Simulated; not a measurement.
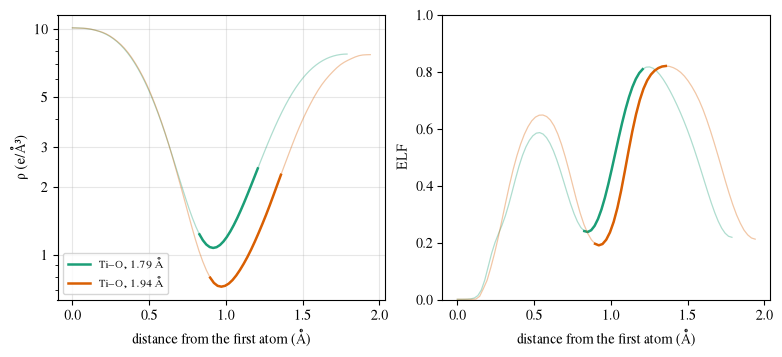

*TiO₂. Valence charge density (pseudo) and ELF along straight lines between neighbouring atoms. Thin, pale parts lie inside the atomic spheres.*

Space group I4/m; a structure from a database of computed crystals, not necessarily the ambient phase.

Theory: Kohn-Sham DFT of a periodic cell, RPBE with D3(BJ), built-in PAW.

The density is the valence pseudo-density of a PAW calculation; it isn't the true density close to the nuclei.

### What can be read from the curves?

Ti–O (1.79 Å): ρ is about 1.1 e/Å³ halfway; the ELF peaks at about 0.80 in the valence shell of O, 0.5 Å from its nucleus, and is about 0.25 at the midpoint: no localised pair shows between them.
Ti–O (1.94 Å): the density is about 0.72 e/Å³ at the midpoint; the ELF peaks at about 0.80 in the valence shell of O, 0.6 Å from its nucleus, and is about 0.20 at the midpoint (no shared electron pair shows on this line).

The RPBE+D3(BJ) cell relaxation behind this (12 atoms in its input) took 2.3 min of wall time on 4 threads of Arm Neoverse V1, with a peak memory of 0.88 GiB. The host was shared with other jobs. The program was a development build.
